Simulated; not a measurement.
# Structure of PdTe₂

Merenskyite (PdTe₂) in the trigonal space group P3̄m1, with a = 4.040 Å and c = 5.069 Å. Cell and atoms were relaxed with PBEsol.

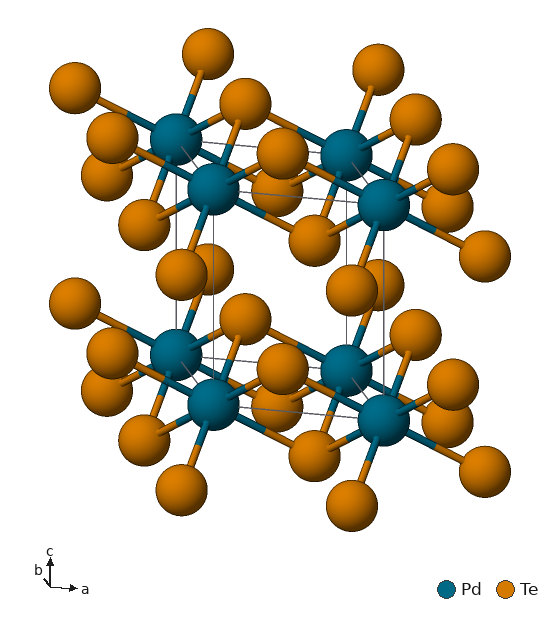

Thin lines mark the conventional cell. Atoms beyond the cell are drawn where they complete the neighbours of those inside.

**By how many Te atoms is Pd surrounded, and in which shape?** Six Te, at the corners of a distorted octahedron, 2.70 Å away.

**And seen from Te: to which atoms is it bound?** To three Pd.

**Which formula do these two numbers give?** Each Pd has 6 bonds to Te and each Te has 3 to Pd, so there are 6/3 = 2 Te for each Pd: PdTe₂.

Run time: 30 s on 4 threads of Intel Xeon Platinum 8488C (Sapphire Rapids), shared host (cell relaxation, PBEsol, Te2Pd, 3 atoms, k-mesh 15×15×10, cutoff 420 eV).
